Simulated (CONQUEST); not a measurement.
**Band-structure run, with input and output: MgB2**

MgB2 (P6/mmm, 6 atoms in the cell), computed with Kohn-Sham DFT of a periodic cell, PBEint with D2, PseudoDojo NC PBEsol, no spin polarisation (CONQUEST 1.3).

The structure derives from an entry of the Crystallography Open Database. It belongs to a series of runs on one base structure; here: volume scaled by 0.8.

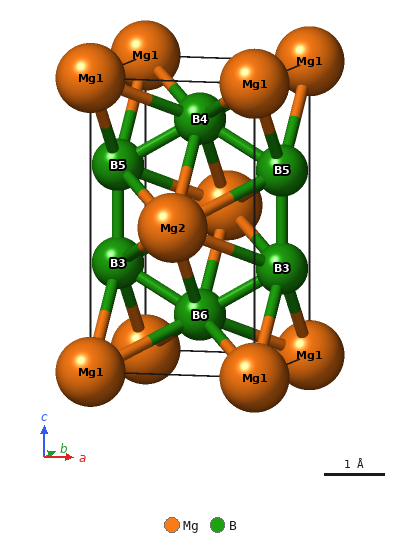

Figure 1. The structure (ball-and-stick view of the cell of the calculation, seen slightly off an axis; atoms are numbered from 1 in the order of the input). Near neighbours in the crystal (not all of them lie inside the picture): Mg has 12 B at 2.33 Å; B has 3 B at 1.65 Å and 6 Mg at 2.33 Å.

**Key numbers**

| quantity | value |
| --- | --- |
| outcome | converged |
| space group (tolerance 0.01 Å) | P6/mmm (191) |
| electrons treated | 32 |
| Fermi energy of the self-consistent step | −8.743 eV |
| gap on the band path | 0.00 eV |
| hardware | 1 thread of AMD EPYC (Zen 5), 16 GiB of memory available, shared host |
| wall time | 4.7 s |
| peak memory | 0.26 GiB |

**Remarks**

Further notes kept with the run: read_and_write: Functional in input file differs to pseudopotential but proceeding: -60062 -116133. Points of doubt noted for this run: potential of other functional; small atomic basis.

**Input**
```
IO.Title MgB2
IO.Coordinates coords.dat
IO.FractionalAtomicCoords F
IO.Iprint 2
IO.Iprint_init 1
General.NumberOfSpecies 2
General.PseudopotentialType hamann
General.FunctionalType -60062
General.DifferentFunctional T
General.DFT_D2 T
AtomMove.TypeOfRun static
AtomMove.FullStress T
Grid.GridCutoff 80
DM.SolutionMethod diagon
Diag.MPMesh F
Diag.kT 0.00367493
minE.SCTolerance 1e-6
SC.MaxIters 100
minE.SelfConsistent F
General.LoadRho T
Diag.KspaceLines T
Diag.NumKptLines 12
Diag.NumKpts 6
IO.writeDOS T
%block ChemicalSpeciesLabel
1 24.310 Mg
2 10.810 B
%endblock
%block Diag.KpointLines
0.000000 0.000000 0.000000
0.500000 0.000000 0.000000
0.500000 0.000000 0.000000
0.500000 0.500000 0.000000
0.500000 0.500000 0.000000
0.000000 0.500000 0.000000
0.000000 0.500000 0.000000
0.000000 0.000000 0.000000
0.000000 0.000000 0.000000
0.000000 0.000000 0.500000
0.000000 0.000000 0.500000
0.500000 0.000000 0.500000
0.500000 0.000000 0.500000
0.500000 0.500000 0.500000
0.500000 0.500000 0.500000
0.000000 0.500000 0.500000
0.000000 0.500000 0.500000
0.000000 0.000000 0.500000
0.000000 0.500000 0.000000
0.000000 0.500000 0.500000
0.500000 0.000000 0.500000
0.500000 0.000000 0.000000
0.500000 0.500000 0.000000
0.500000 0.500000 0.500000
%endblock
```

Launched with:
```bash
Conquest (self-consistent run, then this one in the same folder)
```

**Log**
```
Simulation cell dimensions:     5.4119 a0 x     6.1803 a0 x     9.3737 a0

      Atomic coordinates (a0)
         Atom         X         Y         Z  Species
            1    0.0000    0.0000    0.0000        1
            2    2.7060    0.0000    4.6869        1
            3    0.0000    3.0901    3.1246        2
            4    2.7060    3.0901    7.8114        2
            5    0.0000    3.0901    6.2491        2
            6    2.7060    3.0901    1.5623        2
    Using
        This calculation includes non-local pseudopotentials,
         with a maximum core radius of      9.03060065

    Job title: MgB2
    Job to be run: static calculation

    Ground state search:
      Support functions represented with PAO basis
      1:1 PAO to SF mapping
      Non-spin-polarised electrons
      Solving for the K matrix using diagonalisation
      Using Fermi-Dirac smearing

    Integration grid size:     24 x   32 x   40

    Integration grid spacing:  0.225 a0 x 0.193 a0 x 0.234 a0

    Number of species:  2
    --------------------------------------------------------
    |   #  mass (au)  Charge (e)  SF Rad (a0)  NSF  Label  |
    --------------------------------------------------------
    |   1     24.310      10.000        9.374    6  Mg     |
    |   2     10.810       3.000        7.265    8  B      |
    --------------------------------------------------------

    LibXC version:  6. 2. 2
    Using the GGA functional PBE for hybrid interfaces
    Using the GGA functional PBE for hybrid interfaces

           radial cut-off to be used is taken to be max PAO cut-off radius for this species:    9.030601

           greatest ang. mom. for making density from PAOs:  1

           radial cut-off to be used is taken to be max PAO cut-off radius for this species:    6.814252

           greatest ang. mom. for making density from PAOs:  1
    Minimum blocs/proc is      480. Maximum blocs/proc is      480
    set_atom_dens: In set_atomic_density, electrons :      32.000000000000
 matrix_size & matrix_size_padH =           44          44

    Screened ion int: energy:     -94.166110754041 Ha

          Harris-Foulkes Energy            :      -130.236089763311156 Ha
          GroundState Energy (E-(1/2)TS)   :      -130.236980883372695 Ha
          Free Energy (E-TS)               :      -130.237872003434262 Ha
          DFT Total Energy                 :      -130.298396982258623 Ha
          Total number of electrons        :        32.000008235538374
      | Number of electrons      =        32.000008
      |* band energy as 2Tr[K.H] =       -43.242027557570111 Ha
      |  screened ion-ion energy =       -94.166110754041341 Ha
      |  Ha correction           =         1.386092386316263 Ha
      |  XC correction           =         5.785956161984042 Ha
      | GS Energy as E-(1/2)TS   =      -130.236980883372695 Ha
      | Free Energy as E-TS      =      -130.237872003434262 Ha
      |* Harris-Foulkes energy   =      -130.236089763311156 Ha
      |* DFT total energy        =      -130.298396982258623 Ha
      |  estimated accuracy      =         0.062307218947467 Ha
    get_E_and_F: Change in energy during last step of electronic optimisation:  0.00000E+00

    BIBLIOGRAPHY: Please consider citing the following references in the conquest.bib file

    CONQUEST:         Bowler2002pt, Miyazaki2004, Nakata2020
    Basis:            Bowler2019
    DM:               Bowler:2006xr
    Pseudopotentials: Hamann2013, Bowler2019
    XC references from LibXC:

    Warnings written to file Conquest_warnings; please check
```

**File coords.dat**
```
    5.4119116451     0.0000000000     0.0000000000
    0.0000000000     6.1802803005     0.0000000000
    0.0000000000     0.0000000000     9.3737059359
6
  0.0000000000   0.0000000000   0.0000000000 1 T T T
  2.7059558225   0.0000000000   4.6868529680 1 T T T
  0.0000000000   3.0901401502   3.1245686422 2 T T T
  2.7059558225   3.0901401502   7.8114216101 2 T T T
  0.0000000000   3.0901401502   6.2491372937 2 T T T
  2.7059558225   3.0901401502   1.5622843258 2 T T T
```
